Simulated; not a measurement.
# ThSb: optics and the fine band structure

Computed with an electronic-structure code (DFT LDA, frozen-core PAW and all-electron LAPW, scalar-relativistic unless said, unless a step's input says otherwise).

## (1) Starting point

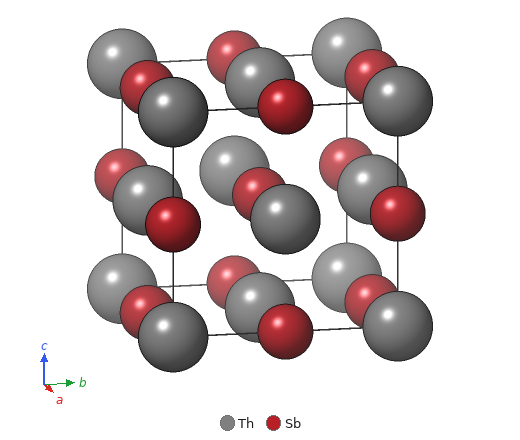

The starting structure, seen slightly off an axis (thorium grey, antimony red). Atoms on the faces are drawn again on the opposite ones. The cell drawn here is the conventional one, which holds 4 of the cells typed in the input.

Coordinates:

```cif
data_structure
_symmetry_space_group_name_H-M 'P 1'
_symmetry_Int_Tables_number 1
_cell_length_a 4.4675
_cell_length_b 4.4675
_cell_length_c 4.4675
_cell_angle_alpha 60.000
_cell_angle_beta 60.000
_cell_angle_gamma 60.000
_cell_volume 63.05
loop_
_atom_site_label
_atom_site_type_symbol
_atom_site_fract_x
_atom_site_fract_y
_atom_site_fract_z
_atom_site_occupancy
Th1 Th 0.00000 0.00000 0.00000 1
Sb1 Sb 0.50000 0.50000 0.50000 1
```

Cartesian axes are those of the input's lattice vectors. The structure comes from a database and needn't be the usual phase.

## (2) Atoms relaxed in the deposited cell, PAW

File input.yaml:

```yaml
crystal:
  lattice:
    - [0.0, 3.159, 3.159]
    - [3.159, 0.0, 3.159]
    - [3.159, 3.159, 0.0]
  atoms:
    - { symbol: Th, position: [0.0, 0.0, 0.0] }
    - { symbol: Sb, position: [0.5, 0.5, 0.5] }
kpoints:
  mp_grid: { grid: [10, 10, 10] }
scf:
  occupations: { method: fermi_dirac, width: 0.1 }
hamiltonian:
  xc: lda
  pseudopotentials: { kind: paw }
relax:
  f_tol: 0.002
  max_steps: 80
output:
  forces: true
  stress: true
```

On the command line:

```
dft run input.yaml --threads 1 --pin off --max-ram 3072MiB --backend cpu --events-out ev --progress --plain --runs-dir out
```

**Question.** How long does this run take on 1 thread of Arm Neoverse V1, shared host, and how much memory does it need?

About 3.2 s, with a peak of 0.36 GiB.
